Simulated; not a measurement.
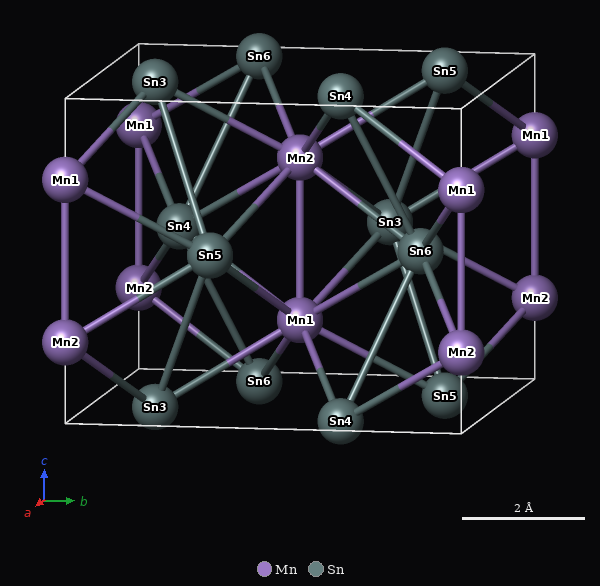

Fig. 1: The structure as given in the input (ball-and-stick view of the cell 2 times as large as that of the calculation, set on its symmetry axes, seen slightly off an axis; atoms are numbered from 1 in the order of the input). An atom can appear more than once, as a periodic image.

## Run report: MnSn2, single-point calculation

The run: single-point calculation of MnSn2 (I4/mcm, 6 atoms in the cell). Method and program: DFT, PBE, plane waves, PAW, spin-polarised.

The structure derives from an entry of the Crystallography Open Database. Figures and captions count atoms from 1; the log counts them from 0 in places.

**The input**
```yaml
crystal:
  lattice:
    - [5.4220009577, 0.0, 0.0]
    - [1.3509155246, 5.2510114864, 0.0]
    - [-2.7018310491, -2.0947173807, 4.1965377573]
  atoms:
    - { symbol: Mn, position: [0.0, 0.0, 0.75], spin: 2.73 }
    - { symbol: Mn, position: [0.0, 0.0, 0.25], spin: 2.73 }
    - { symbol: Sn, position: [0.5, 0.8299407064, 0.6649703532] }
    - { symbol: Sn, position: [0.1700592936, 0.5, 0.8350296468] }
    - { symbol: Sn, position: [0.5, 0.1700592936, 0.3350296468] }
    - { symbol: Sn, position: [0.8299407064, 0.5, 0.1649703532] }
basis:
  ecutwfc: 420
kpoints:
  mp_grid: { grid: [7, 7, 8] }
hamiltonian:
  xc: pbe
scf:
  occupations: { method: gaussian, width: 0.1 }
  n_extra_bands: 8
output:
  forces: true
  eigenvalues: true
  stress: true
magnetization:
  spin_polarized: true
```

Run as:
```bash
dft run input.yaml --threads 4 --pin off --max-ram 10240MiB --backend cpu --events-out ev --progress --plain --runs-dir out
```

**The program's output**
```
Warning: crystal.symmetry: narrowed to the stabiliser of the k-point mesh — unitary ops 16 → 4; excluded 12 operations that carry a point of the 7×7×8 mesh (shift [0, 0, 0]) off the mesh (the run samples exactly the mesh kpoints.mp_grid names, as under crystal.symmetry.detect: false, and its converged state has the mesh's symmetry, not the crystal's; ε∞, the Born charges and the force constants of a linear response (`dielectric:` by the response, `phonons.method: dfpt`) are averaged over those of the crystal's operations that the state keeps within a tolerance, where `mesh_tensors`, `unaveraged_element` or `gamma_mean_max_change_ev_ang2` stands beside them; a row that `dielectric.field_direction` solves alone is averaged likewise, with nothing beside; a Γ-centred mesh of equal divisions is mapped onto itself by every operation and keeps the whole group, as does a half-shifted one under kpoints.further_shifts: images)
Warning: the band count 51 (scf.n_extra_bands) hosts the net moment |M| = 5.4600 μB (N_el = 86) but caps the reachable moment at 2·n_bands − N_el = 16.0000 μB, below the 55 bands that the automatic rule leaves for it — a moment growing past the seed, or the majority channel's smearing tail, pins there with fewer empty majority states than that count leaves; raise or omit scf.n_extra_bands unless the cap is intended
scf.n_extra_bands = 8 over 43 filled bands (N_el = 86.0): the run solves 51 bands
Engine: dft, x86_64-unknown-linux-gnu
Pseudopotentials: kind: paw
Pseudopotential: Mn, paw, valence charge 15, recommended cutoff 420 eV (normal), Mn.paw
Pseudopotential: Sn, paw, valence charge 14, recommended cutoff 420 eV (normal), Sn.paw
Functional definition: PBE
  parameter kappa = 0.804
  parameter beta = 0.06672455060314922
  exchange = pbe_x(kappa = kappa, mu = beta*pi^2/3)
  correlation = pbe_c(beta = beta)
Crystal: 6 atoms, lattice volume = 119.480 Å³
Basis set: ecut = 420 eV, 2345 PW (Γ), exchange–correlation on 80×80×80 points (8 copies of the dense FFT grid, shifted against one another)
Bands: 51, of which v1, the nominal top of the filled ones, is band 43 counted from 1 (42 counted from 0)
Symmetry: 4 space group operations
k-points: 116 of 392
Non-local potential: Mn, projectors of the file, l = 0: 3, l = 1: 2, l = 2: 3, l = 3: 1
Non-local potential: Sn, projectors of the file, l = 0: 2, l = 1: 2, l = 2: 2, l = 3: 2
PAW form: soft (Blöchl's): semilocal exchange-correlation on the pseudo side does not see the compensation charge
PAW one-centre angular grid: Mn, 590 points (default); XC on 64 Gauss nodes
PAW one-centre angular grid: Sn, 590 points (default); XC on 64 Gauss nodes
Initial density: superposition of atomic densities (chi_scale 0.1, normalization cell)
Starting moments: Σ|m| = 5.46 μB on 2 of 6 sites
Initial wavefunctions: pseudopotential atomic-orbital guess
Functional: x = pbe(κ = 0.804, μ = 0.2195149727645171), c = pbe(β = 0.06672455060314922)
iter 1 solved again at ethr=2.98e-3 eV; its pass at ethr=3.10e-3 eV (dr2=2.56e0 eV) is discarded
SCF iter   1: F=—  HF=-31892.361265 eV  |F-HF|=—  |Δ(HF+E_count)|=         —  Δρ=1.86e-2 (↑1.54e-2 ↓1.86e-2)  dr2=2.57e0  dr2_m=9.86e-2  M=4.736 μB ∫|m|=5.589 μB  β_m=0.30  ethr=2.98e-3  ⟨swp⟩=1.0  Hψ=59500  notcnv=0
Mixer restart at iter 1: flushing history
preconditioner: auto → Kerker (q_TF=auto, 2.583 Å⁻¹)  [metal: Δε(μ)=0.005 eV  Ē_g=15.347 eV  σ=0.100 eV  W_gap=0.03  n_scr=34 (ndim 8)  ℏωp=28.4 eV  f_vac=0.000  D(μ)=3.33/eV (n_scr^D=16)]
spin=Collinear: Kerker preconditioning applied to the charge; magnetization (m = ρ↑ − ρ↓) channel mixes plain (no charge-response kernel on spin).
SCF iter   2: F=—  HF=-31893.252772 eV  |F-HF|=—  |Δ(HF+E_count)|=   8.92e-1  Δρ=1.59e-2 (↑1.42e-2 ↓1.59e-2)  dr2=2.45e0  dr2_m=5.41e-2  M=4.719 μB ∫|m|=5.622 μB  β_m=0.65  ethr=2.98e-3  ⟨swp⟩=2.1  Hψ=13637  notcnv=0  defer=1
SCF iter   3: F=—  HF=-31894.650479 eV  |F-HF|=—  |Δ(HF+E_count)|=    1.40e0  Δρ=1.17e-2 (↑1.17e-2 ↓8.10e-3)  dr2=6.85e-1  dr2_m=4.20e-2  M=4.458 μB ∫|m|=5.506 μB  β_m=0.74  ethr=2.85e-3  ⟨swp⟩=3.2  Hψ=19491  notcnv=0  defer=276
SCF iter   4: F=—  HF=-31894.282040 eV  |F-HF|=—  |Δ(HF+E_count)|=   3.68e-1  Δρ=3.11e-3 (↑3.11e-3 ↓2.18e-3)  dr2=1.04e-1  dr2_m=2.13e-3  M=4.472 μB ∫|m|=5.612 μB  β_m=0.75  ethr=7.96e-4  ⟨swp⟩=2.6  Hψ=18612  notcnv=0  defer=416
SCF iter   5: F=—  HF=-31894.281011 eV  |F-HF|=—  |Δ(HF+E_count)|=         —  Δρ=6.09e-3 (↑5.62e-3 ↓6.09e-3)  dr2=1.64e-1  dr2_m=3.66e-4  M=4.445 μB ∫|m|=5.619 μB  β_m=0.75  ethr=1.21e-4  ⟨swp⟩=2.0  Hψ=16763  notcnv=0  defer=416
Mixer restart at iter 5: flushing history
SCF iter   6: F=—  HF=-31894.397486 eV  |F-HF|=—  |Δ(HF+E_count)|=   1.16e-1  Δρ=7.55e-3 (↑7.55e-3 ↓2.21e-3)  dr2=2.62e-2  dr2_m=2.05e-2  M=4.572 μB ∫|m|=5.750 μB  β_m=0.63  ethr=1.21e-4  ⟨swp⟩=2.2  Hψ=25004  notcnv=0  defer=418
SCF iter   7: F=—  HF=-31894.369951 eV  |F-HF|=—  |Δ(HF+E_count)|=   2.75e-2  Δρ=2.60e-3 (↑8.90e-4 ↓2.60e-3)  dr2=2.45e-2  dr2_m=9.72e-4  M=4.523 μB ∫|m|=5.708 μB  β_m=0.78  ethr=3.05e-5  ⟨swp⟩=2.0  Hψ=23694  notcnv=0  defer=420
SCF iter   8: F=—  HF=-31894.371537 eV  |F-HF|=—  |Δ(HF+E_count)|=   1.59e-3  Δρ=1.93e-3 (↑1.93e-3 ↓6.65e-4)  dr2=5.48e-3  dr2_m=4.69e-4  M=4.565 μB ∫|m|=5.756 μB  β_m=0.89  ethr=2.84e-5  ⟨swp⟩=2.0  Hψ=16217  notcnv=0  defer=420
SCF iter   9: F=—  HF=-31894.371736 eV  |F-HF|=—  |Δ(HF+E_count)|=   2.00e-4  Δρ=8.36e-4 (↑8.36e-4 ↓2.58e-4)  dr2=8.60e-4  dr2_m=1.03e-4  M=4.556 μB ∫|m|=5.746 μB  β_m=0.84  ethr=6.37e-6  ⟨swp⟩=2.0  Hψ=14870  notcnv=0  defer=412
SCF iter  10: F=—  HF=-31894.371870 eV  |F-HF|=—  |Δ(HF+E_count)|=   1.34e-4  Δρ=2.08e-4 (↑2.08e-4 ↓6.92e-5)  dr2=5.47e-5  dr2_m=6.08e-6  M=4.550 μB ∫|m|=5.740 μB  β_m=0.92  ethr=1.00e-6  ⟨swp⟩=2.0  Hψ=21381  notcnv=0  defer=412
SCF iter  11: F=—  HF=-31894.371889 eV  |F-HF|=—  |Δ(HF+E_count)|=   1.91e-5  Δρ=3.67e-5 (↑3.67e-5 ↓2.21e-5)  dr2=3.01e-6  dr2_m=6.45e-8  M=4.548 μB ∫|m|=5.739 μB  β_m=0.94  ethr=6.36e-8  ⟨swp⟩=2.0  Hψ=21390  notcnv=0  defer=412
SCF iter  12: F=—  HF=-31894.371891 eV  |F-HF|=—  |Δ(HF+E_count)|=   1.52e-6  Δρ=7.01e-6 (↑7.01e-6 ↓4.21e-6)  dr2=1.28e-7  dr2_m=2.55e-9  M=4.548 μB ∫|m|=5.738 μB  β_m=0.97  ethr=3.50e-9  ⟨swp⟩=2.0  Hψ=19466  notcnv=0  defer=412
SCF iter  13: F=—  HF=-31894.371891 eV  |F-HF|=—  |Δ(HF+E_count)|=  8.84e-10  Δρ=9.94e-7 (↑9.94e-7 ↓5.28e-7)  dr2=3.17e-9  dr2_m=9.49e-11  M=4.548 μB ∫|m|=5.738 μB  β_m=0.99  ethr=1.49e-10  ⟨swp⟩=2.0  Hψ=15490  notcnv=0  defer=412
SCF iter  14: F=-31894.371891 eV  HF=-31894.371891 eV  |F-HF|=4.97e-9  |Δ(HF+E_count)|=  2.84e-10  Δρ=9.14e-7 (↑8.61e-7 ↓9.14e-7)  dr2=5.34e-9  dr2_m=3.68e-12  M=4.548 μB ∫|m|=5.738 μB  ethr=3.68e-12  ⟨swp⟩=7.3  Hψ=46864  notcnv=0
SCF 1 converged in 14 iterations: F = -31894.371891 eV  dr2 = 5.34e-9
  greatest PAW one-centre occupation: 1.001 electrons in one spin orbital (limit 2), on the Mn atom at site 1 (counted from 0), in its partial waves of l = 1
```

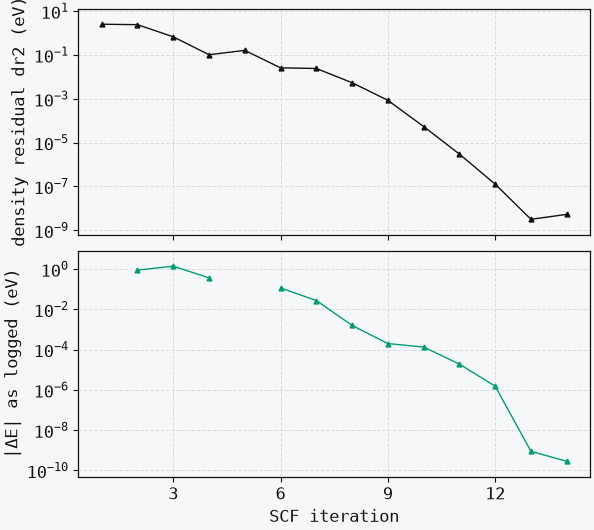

Fig. 2: Convergence of the self-consistent field: density residual dr2 and size of the energy change against the SCF iteration. The residual falls almost steadily, with no more than small rises.

```
SCF converged after 14 iterations
Magnetization: 4.5479 μB (45.2740 up, 40.7260 down)
Absolute magnetization: 5.7540 μB (∫|ρ↑−ρ↓|, with the PAW one-centre terms)
Spin contamination: 0.3729 ħ² per cell (⟨S²⟩ above its minimum at these occupations)
Per-site moments (μB) at R_I (Å): [(2.478993101823081, 1.1163949007764715), (2.4789931018230806, 1.1163949007764715), (-0.07128605826632659, 1.1658428449555536), (-0.0712860582663261, 1.1658428449555536), (-0.07128605826632665, 1.1658428449555533), (-0.07128605826632588, 1.1658428449555536)]
Free energy (F): -31894.371891 eV
Harris-Foulkes:  -31894.371891 eV  (|F-HF|=4.97e-9)
Internal energy: -31894.354687 eV  (E = F + TS)
E sigma→0 (E₀):  -31894.363289 eV
Entropy (-TS):   -0.017204 eV (-2.867 meV/atom)
Fermi energy:    13.845050 eV
--- Per-component energies (eV) ---
  E_band       = -658.851317
  E_kinetic    = 1363.571758
  E_local      = -7192.379171  (includes V_loc(G=0)·N_el)
  E_nonlocal   = 361.446047
  E_hartree    = 3760.952803
  E_xc         = -1757.848207
  E_vxc        = -676.256897  (∫ρ·V_xc dr)
  E_paw        = -19156.637288  (= ΣΔE_a)
  E_vpaw       = -2037.132916  (= ΣTr[D̂ρ^β])
  E_aug_tail   = -0.000022  (compensation charges beyond the density's cutoff)
  E_ewald      = -9273.460607
  E_smearing   = -0.017204  (= −TS)
  E_closure    = 0.000000  (closes the sum)
  Σ components = -31894.371891   (vs F -31894.371891, Δ=0.00e0)
--- Forces (eV/Å), atoms counted from 1 ---
  atom   1  Mn    -0.00540292     0.00696885     0.00000000
  atom   2  Mn     0.00540292    -0.00696885    -0.00000000
  atom   3  Sn     0.00099005    -0.02769262    -0.01522105
  atom   4  Sn     0.02657262    -0.00785857     0.01522105
  atom   5  Sn    -0.00099005     0.02769262     0.01522105
  atom   6  Sn    -0.02657262     0.00785857    -0.01522105
  max |Σ_I F_I| component: 3.47e-18 eV/Å
--- Stress (GPa, compression-positive) ---
        0.135970       0.103105      -0.076310
        0.103105       0.082919      -0.059162
       -0.076309      -0.059162      -0.177866
  P = ⅓ Tr σ = 0.0137 GPa (0.137 kbar)
--- Band table (eV; the first three rows and the last of 232) ---
  k-point 0 ↑: bands = ["-66.3223", "-66.3055", "-35.1598", "-35.1596", "-35.1431", "-35.1430", "-35.0201", "-34.8569", "-7.6108", "-7.5928", "-7.5911", "-7.5910", "-7.5824", "-7.5722", "-7.5662", "-7.5661", "-7.5281", "-7.5008", "-7.4806", "-7.4604", "-7.4604", "-7.4542", "-7.4506", "-7.4506", "-7.4396", "-7.3941", "-7.3818", "-7.3818", "2.3974", "7.3257", "8.5274", "8.5275", "10.3091", "10.3091", "10.7831", "11.0560", "11.2455", "11.3207", "11.6341", "11.6342", "12.1749", "12.2433", "12.2889", "12.7083", "12.8610", "12.8614", "13.8576", "13.8838", "13.8839", "14.3076", "17.0522"]
  k-point 1 ↑: bands = ["-66.3216", "-66.3061", "-35.1592", "-35.1590", "-35.1438", "-35.1436", "-35.0140", "-34.8632", "-7.6189", "-7.6157", "-7.6049", "-7.5980", "-7.5842", "-7.5588", "-7.5564", "-7.5462", "-7.5152", "-7.4910", "-7.4843", "-7.4732", "-7.4693", "-7.4524", "-7.4449", "-7.4417", "-7.4348", "-7.4014", "-7.3824", "-7.3799", "2.5381", "7.2357", "8.1833", "8.3073", "9.9188", "10.3866", "10.4285", "11.1058", "11.2698", "11.3742", "11.6545", "11.8816", "12.0205", "12.3672", "12.4339", "12.8326", "12.8745", "12.8911", "13.8406", "14.2550", "14.3860", "14.9441", "17.0695"]
  k-point 2 ↑: bands = ["-66.3198", "-66.3080", "-35.1574", "-35.1572", "-35.1456", "-35.1455", "-34.9964", "-34.8811", "-7.6433", "-7.6372", "-7.6259", "-7.5993", "-7.5622", "-7.5523", "-7.5510", "-7.5210", "-7.5087", "-7.5036", "-7.4935", "-7.4695", "-7.4548", "-7.4447", "-7.4446", "-7.4295", "-7.4262", "-7.4185", "-7.3837", "-7.3795", "2.9590", "6.9564", "7.2505", "7.8676", "9.4586", "9.9720", "10.6496", "10.9057", "11.3031", "11.5628", "11.6752", "12.0968", "12.3240", "12.4078", "12.5012", "12.7914", "13.0348", "13.5182", "13.9995", "14.9623", "15.0418", "16.4723", "16.6039"]
  k-point 115 ↓: bands = ["-63.6366", "-63.6366", "-32.4893", "-32.4893", "-32.4878", "-32.4878", "-32.3943", "-32.3943", "-7.6728", "-7.6728", "-7.6417", "-7.6417", "-7.5749", "-7.5749", "-7.5509", "-7.5509", "-7.5264", "-7.5264", "-7.4929", "-7.4929", "-7.4742", "-7.4742", "-7.4564", "-7.4564", "-7.4223", "-7.4223", "-7.4142", "-7.4142", "4.6280", "4.6280", "6.8897", "6.8897", "9.7412", "9.7412", "11.8424", "11.8424", "12.8890", "12.8890", "13.3786", "13.3786", "14.0919", "14.0919", "14.7460", "14.7460", "15.3084", "15.3084", "16.1185", "16.1185", "17.2340", "17.2340", "18.0720"]
```

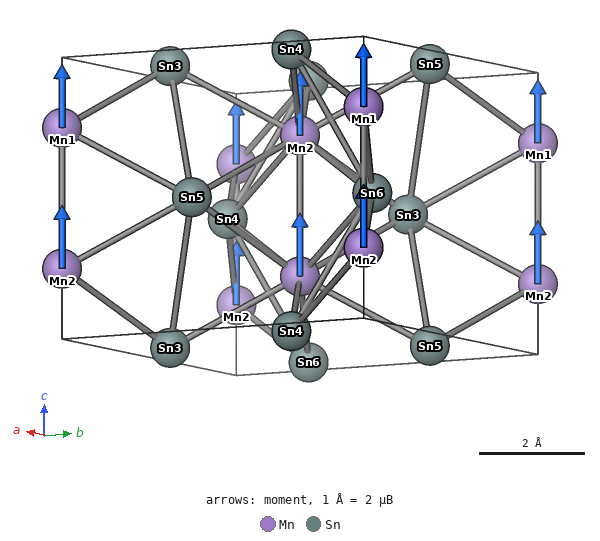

Fig. 3: Magnetic moments of the sites as blue arrows (ball-and-stick view of the cell 2 times as large as that of the calculation, set on its symmetry axes, seen at an oblique angle; atoms are numbered from 1 in the order of the input); small moments hardly show. The run is collinear, so the axis drawn is arbitrary. Site moments: Mn1, Mn2 (2.48 μB); all 4 Sn atoms (−0.07 μB). They are counted near the atoms and needn't add up to the moment of the cell.

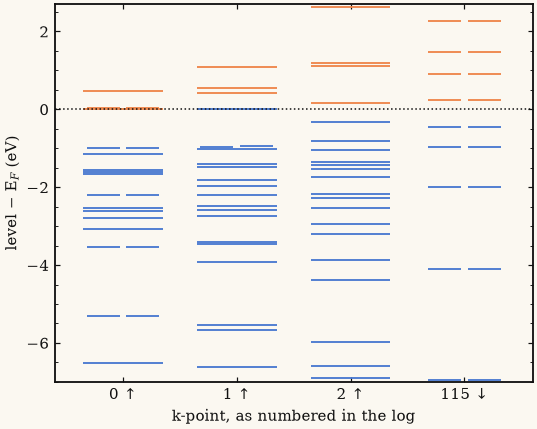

Fig. 4: Kohn–Sham levels near the Fermi level (dotted) at the few k-points that the log prints; levels within 0.02 eV of each other stand side by side. The system is metallic on the full mesh.

**Key numbers**

| quantity | value |
| --- | --- |
| outcome | converged |
| space group (tolerance 0.01 Å) | I4/mcm (140) |
| electrons treated | 86 |
| free energy | −31894.3719 eV |
| Fermi energy | 13.845 eV |
| gap on the k-point mesh | none (metallic) |
| net moment of the cell | 4.55 μB |
| integrated absolute moment | 5.75 μB |
| pressure | 0.01 GPa |
| largest force (length of the vector) | 0.032 eV/Å |
| hardware | 4 threads of Intel Xeon (Sapphire Rapids), 32 GiB of memory available, shared host |
| wall time | 41 s (CPU time 2.5 min) |
| peak memory | 1.3 GiB |

Settings chosen away from the usual ones: scf.n_extra_bands set to 8. Notes on the run: the k-point mesh lowers the symmetry that the run can use.
